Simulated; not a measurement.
## Atomic calculation, with input and output: Ga²⁺

System: the gallium ion Ga²⁺ in the configuration [Ar] 3d10 4s1.
Method: Dirac Kohn-Sham, B86b exchange with PBE correlation, spin-unpolarised, spherical densities, point nucleus (the in-house radial solver).

## The input
```
Z 31
configuration [Ar] 3d10 4s1 4p0 5s0 4d0 4f0
relativity Dirac
functional b86_mgc,pbe
spin unpolarised
j_filling average
nucleus point
c 137.035999084
```

Energies in input and log are in hartree, lengths in bohr.

## The program's output
```
1s1/2   1   2.0000        -376.66773068
2s1/2   1   2.0000         -47.12499683
2p1/2   1   2.0000         -41.80158337
2p3/2   1   4.0000         -40.78476189
3s1/2   1   2.0000          -6.19188167
3p1/2   1   2.0000          -4.47125166
3p3/2   1   4.0000          -4.33807564
3d3/2   1   4.0000          -1.45798017
3d5/2   1   6.0000          -1.44085381
4s1/2   1   1.0000          -0.95988067
4p1/2   1   0.0000          -0.65875202
4p3/2   1   0.0000          -0.64995392
5s1/2   1   0.0000          -0.33487847
4d3/2   1   0.0000          -0.30471341
4d5/2   1   0.0000          -0.30403178
4f5/2   1   0.0000          -0.14470781
4f7/2   1   0.0000          -0.14470589
Etot -1943.4079740977497
Ekin 1982.0556175203865
Encl -4667.451866152524
Eh 817.4476283117494
Exc -75.45935377736113
err 1.061584325218007e-09
it 15
```

## Orbitals

| orbital | occupation | energy (eV) | ⟨r⟩ (bohr) | outer maximum (bohr) |
| --- | --- | --- | --- | --- |
| 1s | 2 | −10249.7 | 0.04859 | 0.0318 |
| 2s | 2 | −1282.3 | 0.2176 | 0.182 |
| 2p1/2 | 2 | −1137.5 | 0.1883 | 0.144 |
| 2p3/2 | 4 | −1109.8 | 0.1918 | 0.147 |
| 3s | 2 | −168.490 | 0.6517 | 0.565 |
| 3p1/2 | 2 | −121.669 | 0.6718 | 0.561 |
| 3p3/2 | 4 | −118.045 | 0.6825 | 0.570 |
| 3d3/2 | 4 | −39.674 | 0.7947 | 0.532 |
| 3d5/2 | 6 | −39.208 | 0.8004 | 0.535 |
| 4s | 1 | −26.120 | 2.074 | 1.78 |
| 4p1/2 | 0 | −17.926 | 2.491 | 2.10 |
| 4p3/2 | 0 | −17.686 | 2.522 | 2.13 |

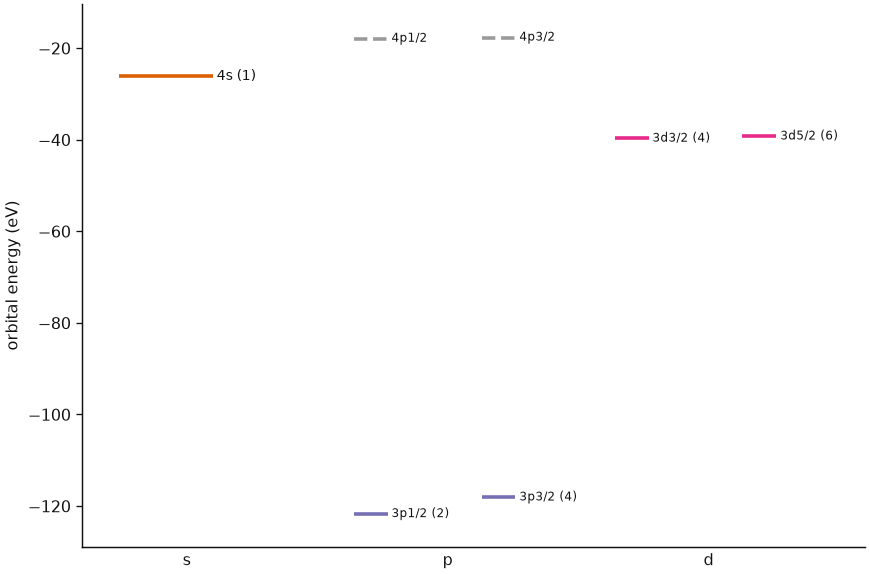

Fig. 1: The outer levels are drawn (occupations in brackets, the lower j at the left of each column, empty levels dashed). The highest occupied level is 4s at −26.1 eV. The highest 3 occupied levels, from the top down, are 4s (−26.1 eV), 3d5/2 (−39.2 eV), 3d3/2 (−39.7 eV). The lowest empty level drawn is 4p1/2 at −17.9 eV. Spin-orbit splittings: 4p 0.239 eV, 3d 0.466 eV, 3p 3.62 eV. The measured ionisation energy (NIST) is 30.7 eV; minus the highest level, 26.1 eV, lies 15 % below it, as is usual for a semilocal functional, whose potential decays too fast.

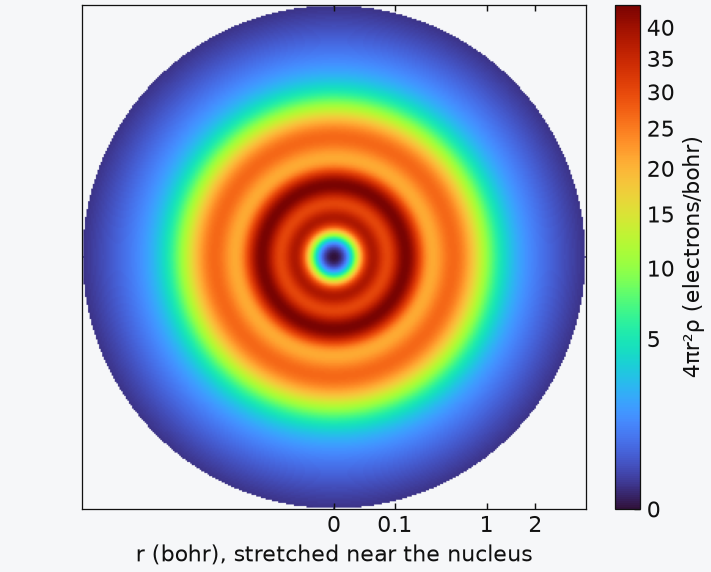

Fig. 2: The radial density 4πr²ρ as a disc about the nucleus, with the radius drawn as r to the power 0.4. There are 3 maxima, at r = 0.0340, 0.154 and 0.545 bohr, parted by minima at 0.0726 and 0.343 bohr, inside which lie 2.1 and 11.0 electrons. The configuration has 4 principal shells, so not every shell has a maximum of its own.

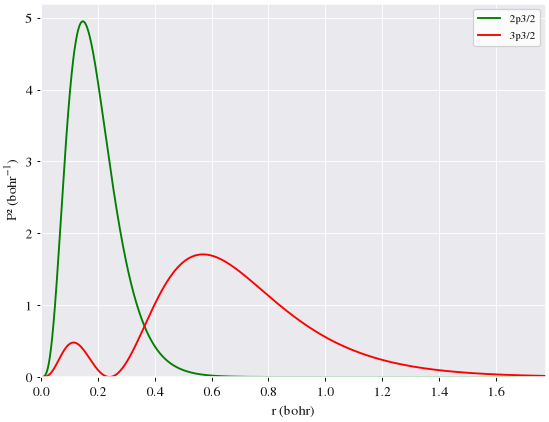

Fig. 3: The radial probability densities P² (large components) of 3p3/2 and 2p3/2. 2p3/2: outer maximum at 0.147 bohr, ⟨r⟩ = 0.192 bohr, 0 nodes, eigenvalue −1110 eV; 3p3/2: outer maximum at 0.570 bohr, ⟨r⟩ = 0.683 bohr, 1 node, eigenvalue −118.0 eV.

## Summary

```
                       quantity                      value
                        outcome                  converged
                   total energy         −1943.4080 hartree
                 kinetic energy          1982.0556 hartree
        electron–nucleus energy         −4667.4519 hartree
                 Hartree energy         817.447628 hartree
    exchange–correlation energy         −75.459354 hartree
radius at density 0.001 e/bohr³                  3.30 bohr
                 SCF iterations                         15
                       hardware  1 CPU thread, shared host
```

The run behind this needed 0.11 s of wall time on one thread (processor not recorded).
